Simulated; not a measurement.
# Atomic motion in the optical modes of ScB₂

ScB₂ in the hexagonal space group P6/mmm. The arrows show how the atoms move in three of the vibrations at the zone centre; half a period later all arrows turn round. Modes computed with LDA by linear response (a plane-wave cutoff of 420 eV and 12 × 12 × 10 k-points).

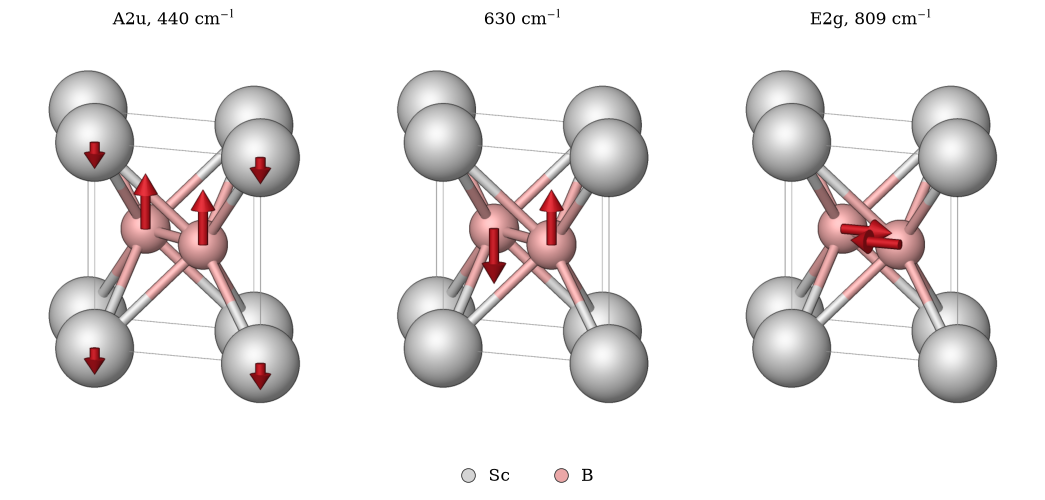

- The A2u mode at 440 cm⁻¹: B has 68 % of the kinetic energy.
- The mode at 630 cm⁻¹: only B atoms move.
- The E2g mode at 809 cm⁻¹ is twofold, so the motion can also point elsewhere; in it only B atoms move.

Measured cost: 17 s on 4 threads of Arm Neoverse N1, shared host (DFPT phonons, LDA, ScB2, 3 atoms, k-mesh 12×12×10, cutoff 420 eV).
